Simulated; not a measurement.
# Sensitivity of the G0W0 gap of KMgF3 (Pm-3m)

Aim: change settings of a G0W0 run on KMgF3 (Pm-3m) and see what moves.

Calculated with an electronic-structure code; G0W0 on PBE, plane waves, PAW; PAW set soft_1.

## Step 1: The starting structure

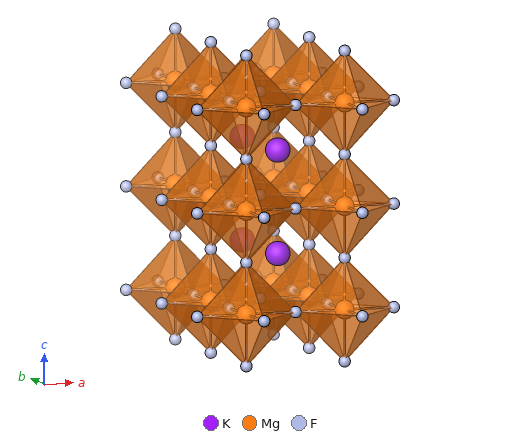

The cell as given, slightly off an axis (potassium purple, magnesium orange, fluorine light blue). 1×2×2 cells are drawn. Some periodic images of atoms are drawn too.

As a file:

```cif
data_structure
_symmetry_space_group_name_H-M 'P 1'
_symmetry_Int_Tables_number 1
_cell_length_a 3.9859
_cell_length_b 3.9859
_cell_length_c 3.9859
_cell_angle_alpha 90.000
_cell_angle_beta 90.000
_cell_angle_gamma 90.000
_cell_volume 63.33
loop_
_atom_site_label
_atom_site_type_symbol
_atom_site_fract_x
_atom_site_fract_y
_atom_site_fract_z
_atom_site_occupancy
K1 K 0.50000 0.50000 0.50000 1
Mg2 Mg 0.00000 0.00000 0.00000 1
F3 F 0.50000 0.00000 0.00000 1
F4 F 0.00000 0.50000 0.00000 1
F5 F 0.00000 0.00000 0.50000 1
```

The cell and positions come from the Crystallography Open Database and are kept as given unless a step says otherwise.

## Step 2: The base run: 4×4×4 mesh, 50 empty bands, screening to 50 eV, PAW set soft_1 files

Now the one-shot GW correction: screening in the RPA, then the self-energy of the levels asked for. This step takes PAW set soft_1 files.

Input file input.yaml:

```yaml
crystal:
  lattice:
    - [3.9859, 0.0, 0.0]
    - [0.0, 3.9859, 0.0]
    - [0.0, 0.0, 3.9859]
  atoms:
    - { symbol: K, position: [0.5, 0.5, 0.5] }
    - { symbol: Mg, position: [0.0, 0.0, 0.0] }
    - { symbol: F, position: [0.5, 0.0, 0.0] }
    - { symbol: F, position: [0.0, 0.5, 0.0] }
    - { symbol: F, position: [0.0, 0.0, 0.5] }
kpoints:
  mp_grid: { grid: [4, 4, 4] }
hamiltonian:
  xc: pbe
  pseudopotentials: { kind: paw, paw: { folder: soft_1 } }
scf:
  occupations: { method: fixed }
gw:
  n_empty_bands: 50
  ecut_chi: 50
  qp_bands: [v2, c2]
  qp_kpoints: band_edges
  screening: { model: contour_deformation }
```

The run is started by

```
> dft run input.yaml --threads 3 --pin off --max-ram 92160MiB --backend cuda --events-out ev --progress --plain --runs-dir out --devices 1 --max-vram 13GiB
```

Numbers of over 12 decimals in the logs are rounded to 6 here.

Log:

```text
GPUs: using 1 of 1 available (devices: 1).
Engine: dft, x86_64-unknown-linux-gnu
Pseudopotentials: kind: paw
Pseudopotential: K, paw, valence charge 9, recommended cutoff 420 eV (normal), soft_1/K.paw
Pseudopotential: Mg, paw, valence charge 10, recommended cutoff 420 eV (normal), soft_1/Mg.paw
Pseudopotential: F, paw, valence charge 7, recommended cutoff 420 eV (normal), soft_1/F.paw
Functional definition: PBE
  parameter kappa = 0.804
  parameter beta = 0.066725
  exchange = pbe_x(kappa = kappa, mu = beta*pi^2/3)
  correlation = pbe_c(beta = beta)
device memory: the entry about to start is reckoned to put 0.6 GiB on a device that reports 28.2 GiB free (of which the cap on the GPU budget leaves the run 13.0 GiB)
GPU FFT provider: cuFFT
GPU libraries: cuBLAS 13.8.2, cuFFT 12.4.0, cuSOLVER 12.3.4
Crystal: 5 atoms, lattice volume = 63.326 Å³
Basis set: ecut = 420 eV, 1237 PW (Γ)
Bands: 25, of which v1, the nominal top of the filled ones, is band 20 counted from 1 (19 counted from 0)
Symmetry: 48 space group operations
Space group: Pm-3m (ITA 221), of the structure as read, at distance tolerance 4.0e-5 Å
k-points: 10 of 64
Non-local potential: K, projectors of the file, l = 0: 3, l = 1: 2, l = 2: 2
Non-local potential: Mg, projectors of the file, l = 0: 3, l = 1: 2, l = 2: 1
Non-local potential: F, projectors of the file, l = 0: 2, l = 1: 2, l = 2: 1
PAW form: soft (Blöchl's): semilocal exchange-correlation on the pseudo side does not see the compensation charge
PAW one-centre angular grid: K, 110 points (default); XC on 64 Gauss nodes
PAW one-centre angular grid: Mg, 110 points (default); XC on 64 Gauss nodes
PAW one-centre angular grid: F, 110 points (default); XC on 64 Gauss nodes
Initial density: superposition of atomic densities (chi_scale 0.1, normalization cell, long waves kept (reshape's long-wave potential 0.00 eV rms))
Initial wavefunctions: pseudopotential atomic-orbital guess
GPU buffer pool allocated for 19683 grid points (all kernels)
GPU transforms: local potential and band sums: pruned to the plane-wave sphere, on 27×27×27
Functional: x = pbe(κ = 0.804, μ = 0.219515), c = pbe(β = 0.066725)
SCF iter   1: F=—  HF=-5897.934082 eV  |F-HF|=—  |Δ(HF+E_count)|=         —  Δρ=1.38e-1  dr2=9.73e0  ethr=3.10e-3  ⟨swp⟩=4.0  Hψ=1100  notcnv=0  defer=14
preconditioner: auto → Resta (q_TF=auto, 2.527 Å⁻¹)  ε∞=3.6  [insulator: Δε(μ)=4.860 eV  Ē_g=15.867 eV  n_scr=18 (ndim 8)  ℏωp=25.6 eV  f_vac=0.000  ε∞_Penn≈3.6]
SCF iter   2: F=—  HF=-5895.012631 eV  |F-HF|=—  |Δ(HF+E_count)|=    2.92e0  Δρ=4.81e-2  dr2=1.22e0  ethr=3.10e-3  ⟨swp⟩=3.1  Hψ=593  notcnv=0  defer=23
SCF iter   3: F=—  HF=-5894.765576 eV  |F-HF|=—  |Δ(HF+E_count)|=   2.47e-1  Δρ=2.09e-2  dr2=3.30e-1  ethr=3.05e-3  ⟨swp⟩=3.0  Hψ=540  notcnv=0  defer=14
[...]
NSCF: frozen V_eff on 10 k-points
G₀W₀ screening: q 1/10
[... further progress lines ...]
SCF converged after 8 iterations
Free energy (F): -5894.704414 eV
Harris-Foulkes:  -5894.704414 eV  (|F-HF|=2.02e-8)
Internal energy: -5894.704414 eV  (E = F + TS)
E sigma→0 (E₀):  -5894.704414 eV
Fermi energy:    2.822569 eV
--- Per-component energies (eV) ---
  E_band       = -501.006003
  E_kinetic    = 925.286130
  E_local      = -3841.534555  (includes V_loc(G=0)·N_el)
  E_nonlocal   = 468.976609
  E_hartree    = 1369.488562
  E_xc         = -396.727617
  E_vxc        = -500.781031  (∫ρ·V_xc dr)
  E_paw        = -1698.557859  (= ΣΔE_a)
  E_vpaw       = -291.933820  (= ΣTr[D̂ρ^β])
  E_aug_tail   = 0.001871  (compensation charges beyond the density's cutoff)
  E_ewald      = -2721.637555
  E_smearing   = -0.000000  (= −TS)
  E_closure    = 0.000000  (closes the sum)
  Σ components = -5894.704414   (vs F -5894.704414, Δ=0.00e0)
--- Band table (eV; the first three rows and the last of 10) ---
  k-point 0: bands = [... 16 lower, 2.1982, 2.5020, 2.5020, 2.5020, 10.1564, 12.9138, 12.9138, 15.0379, ... 1 higher]
  k-point 1: bands = [... 16 lower, 2.0846, 2.0846, 2.3972, 2.3972, 11.1709, 13.4064, 13.4736, 15.2940, ... 1 higher]
  k-point 2: bands = [... 16 lower, 1.9636, 1.9636, 2.2949, 2.2949, 12.9551, 13.2981, 13.9407, 15.6006, ... 1 higher]
  k-point 9: bands = [... 16 lower, 1.7167, 2.8226, 2.8226, 2.8226, 13.2845, 13.2845, 13.2845, 16.7871, ... 1 higher]
--- G₀W₀: contour deformation, 5 samples at zero and on the imaginary axis and 2 off it, 64 q-points, 50 empty bands' worth ---
  eigenvalues of the whole cell's RPA ε∞ on this k-mesh (on a slab, of 1 + 4πα/V) = 2.0065, 2.0065, 2.0065; static W/v taken at q = 0 is 0.498377
  bands read: the sum over 70 bands ends inside a degenerate multiplet in 3 slots, whose members it reads at an even weight; the widest, k=0: bands 70 to 72 (counted from 1) at 1/3 each
  gw.qp_kpoints: band_edges: 10 of 10 stored k-points solved, in 1 pass; an edge of the gap read off the rows below is read off those points alone
    ik  band        ε_KS         Σx   Σc(E_QP)       V_xc       Z   E_QP_lin       E_QP  E_QP is
     0    19      2.5020   -31.8158     5.1771   -24.0067  0.8256    -0.1925    -0.1300  root
     0    20      2.5020   -31.8158     5.1771   -24.0067  0.8256    -0.1925    -0.1300  root
     0    21     10.1564    -7.2035    -3.1320   -11.8817  0.8945    11.7129    11.7027  root
     0    22     12.9138    -5.0359    -3.1446   -10.4619  0.8935    15.2211    15.1952  root
     1    19      2.3972   -31.6275     5.1910   -23.7754  0.8248    -0.3288    -0.2639  root
     1    20      2.3972   -31.6275     5.1910   -23.7754  0.8248    -0.3288    -0.2639  root
     1    21     11.1709    -8.1451    -3.0638   -12.9044  0.8900    12.8792    12.8664  root
     1    22     13.4064    -5.8786    -3.1346   -11.4573  0.8899    15.8819    15.8506  root
[...]
9    19      2.8226   -32.0704     5.2603   -24.1569  0.8244     0.1054     0.1693  root
     9    20      2.8226   -32.0704     5.2603   -24.1569  0.8244     0.1054     0.1693  root
     9    21     13.2845    -6.2326    -3.2409   -11.9028  0.8908    15.7440    15.7138  root
     9    22     13.2845    -6.2326    -3.2409   -11.9028  0.8908    15.7440    15.7138  root
```

Elapsed: 11 s, on 1 × NVIDIA H100 80GB HBM3 (shared by 6 runs) with 3 threads of AMD EPYC 7R13 (Zen 3), shared host; peak memory 0.98 GiB.

In the SCF lines HF is the Harris–Foulkes energy and dr2 the Hartree energy of the density residual, in eV; the loop may stop once dr2 is under the threshold and the program's other checks hold. Hψ counts applications of the Hamiltonian.

Numbers from this step:

```yaml
bands_summed: 70
rpa_eps_infinity_on_this_mesh_eigenvalues: 2.007, 2.007, 2.007
plane_waves_in_the_screening_matrix: 57
q_points_in_the_mesh: 64
g0w0_gap_on_the_mesh: 11.53 eV
k_of_the_valence_top: -0.5, -0.5, -0.5
k_of_the_conduction_bottom: 0, 0, 0
starting_gap_on_the_mesh: 7.334 eV
z_at_the_valence_top: 0.8244
z_at_the_conduction_bottom: 0.8945
least_direct_g0w0_gap_on_the_computed_points: 11.83 eV
```

The gap on the mesh goes from 7.33 eV to 11.53 eV, a correction of +4.20 eV. Between the two edge states, bare exchange in place of the xc potential would open the gap by 12.59 eV, and correlation takes back 8.39 eV.

## Step 3: Variant: no symmetry

input.yaml, as its differences from that of step 2:

```diff
@@ -11,2 +11,3 @@
     - { symbol: F, position: [0.0, 0.0, 0.5] }
+  symmetry: { detect: false }
 kpoints:
@@ -19,4 +20,4 @@
 gw:
-  n_empty_bands: 50
-  ecut_chi: 50
+  n_empty_bands: 66
+  ecut_chi: 60
   qp_bands: [v2, c2]
```

Log:

```text
GPUs: using 1 of 1 available (devices: 1).
[...]
GPU FFT provider: cuFFT
GPU libraries: cuBLAS 13.8.2, cuFFT 12.4.0, cuSOLVER 12.3.4
Crystal: 5 atoms, lattice volume = 63.326 Å³
Basis set: ecut = 420 eV, 1237 PW (Γ)
Bands: 25, of which v1, the nominal top of the filled ones, is band 20 counted from 1 (19 counted from 0)
Symmetry: 1 space group operations
k-points: 36 of 64 (time reversal used)
[...]
GPU buffer pool allocated for 19683 grid points (all kernels)
[...]
SCF iter   1: F=—  HF=-5897.934073 eV  |F-HF|=—  |Δ(HF+E_count)|=         —  Δρ=1.38e-1  dr2=9.74e0  ethr=3.10e-3  ⟨swp⟩=4.1  Hψ=3961  notcnv=0  defer=57
[...]
SCF iter   9: F=-5894.704414 eV  HF=-5894.704414 eV  |F-HF|=1.37e-8  |Δ(HF+E_count)|=   1.97e-7  Δρ=5.47e-6  dr2=1.25e-8  ethr=2.50e-10  ⟨swp⟩=2.1  Hψ=3088  notcnv=0
SCF 1 converged in 9 iterations: F = -5894.704414 eV  dr2 = 1.25e-8
[...]
NSCF: frozen V_eff on 36 k-points, pencils in batches of 32, up to order 100
[...]
NSCF: frozen V_eff on 36 k-points
G₀W₀ screening: q 1/36
[... further progress lines ...]
SCF converged after 9 iterations
Free energy (F): -5894.704414 eV
[...]
Internal energy: -5894.704414 eV  (E = F + TS)
E sigma→0 (E₀):  -5894.704414 eV
Fermi energy:    2.822610 eV
[...]
--- Band table (eV; the first three rows and the last of 36) ---
  k-point 0: bands = [... 16 lower, 2.1982, 2.5021, 2.5021, 2.5021, 10.1565, 12.9138, 12.9138, 15.0379, ... 1 higher]
  k-point 1: bands = [... 16 lower, 2.0846, 2.0846, 2.3972, 2.3972, 11.1710, 13.4065, 13.4736, 15.2940, ... 1 higher]
  k-point 2: bands = [... 16 lower, 1.9635, 1.9635, 2.2949, 2.2949, 12.9551, 13.2981, 13.9408, 15.6006, ... 1 higher]
  k-point 35: bands = [... 16 lower, 1.7167, 2.8226, 2.8226, 2.8226, 13.2845, 13.2845, 13.2845, 16.7871, ... 1 higher]
[...]
0    19      2.5021   -31.8158     5.3193   -24.0067  0.8214    -0.0425     0.0122  root
     0    20      2.5021   -31.8158     5.3193   -24.0067  0.8214    -0.0425     0.0122  root
     0    21     10.1565    -7.2035    -3.1938   -11.8817  0.8938    11.6501    11.6409  root
     0    22     12.9138    -5.0359    -3.2451   -10.4619  0.8925    15.1179    15.0947  root
     1    19      2.3972   -31.6275     5.3298   -23.7754  0.8208    -0.1822    -0.1251  root
     1    20      2.3972   -31.6275     5.3298   -23.7754  0.8208    -0.1822    -0.1251  root
     1    21     11.1710    -8.1452    -3.1169   -12.9044  0.8889    12.8251    12.8132  root
     1    22     13.4065    -5.8786    -3.2305   -11.4573  0.8886    15.7830    15.7547  root
[...]
35    19      2.8226   -32.0704     5.4032   -24.1569  0.8202     0.2562     0.3122  root
    35    20      2.8226   -32.0704     5.4032   -24.1569  0.8202     0.2562     0.3122  root
    35    21     13.2845    -6.2326    -3.3534   -11.9028  0.8896    15.6283    15.6014  root
    35    22     13.2845    -6.2326    -3.3534   -11.9028  0.8896    15.6283    15.6014  root
```

It took 26 s on 1 × NVIDIA H100 80GB HBM3 (shared by 6 runs) with 3 threads; peak memory 1.1 GiB.

The G0W0 gap on the mesh is 11.329 eV.

Against the base:

```
              setting  base  variant
          empty bands    50       66
screening cutoff (eV)    50       60
   symmetry detection     -    false
```

```
                                    quantity  variant    base
                    starting gap on the mesh    7.334   7.334
                        G0W0 gap on the mesh   11.329  11.533
least direct G0W0 gap on the computed points   11.629  11.833
                        Z at the valence top    0.820   0.824
                  Z at the conduction bottom    0.894   0.895
```

## Step 4: What came out

- base: 11.53 eV, 11 s
- no symmetry: 11.33 eV, 26 s

**Reading.** No symmetry: the gap moves by −0.20 eV and the time by a factor of 2.3. The variant differs from the base in empty bands, screening cutoff and symmetry detection together, so the change can't be laid to one of them. Symmetry itself changes the cost, not the physics. All runs here use a coarse mesh and modest cutoffs; they test settings and are not final values. The 4×4×4 mesh is coarse for this cell (its supercell is 16 Å along the shortest edge). The RPA ε∞ on it, from the PBE start, is 2.01; such meshes misread the long-range screening, most where the gap is narrow. This is the ideal cubic cell; many perovskites, halides above all, are cubic only on average, and local tilts or off-centring can widen the gap.

[Paths, hosts, dates, memory and timing lines, banners, echoed tables and standing remarks are left out of the program output.]

[Logs are printed without paths, hosts, clocks, repeated set-up lines and the standing remarks that a program may print on its own settings, such as how far it seeks lower states.]

[Runs of the session that timed out or met a known fault of the program may be left out.]

[Cells called generated may have been cut or substituted from an entry of the Crystallography Open Database or the Materials Project.]

[Hosts, paths, dates, database ids (printed as entryN), source tags and the programs' standing remarks are cut or masked in the printed files.]
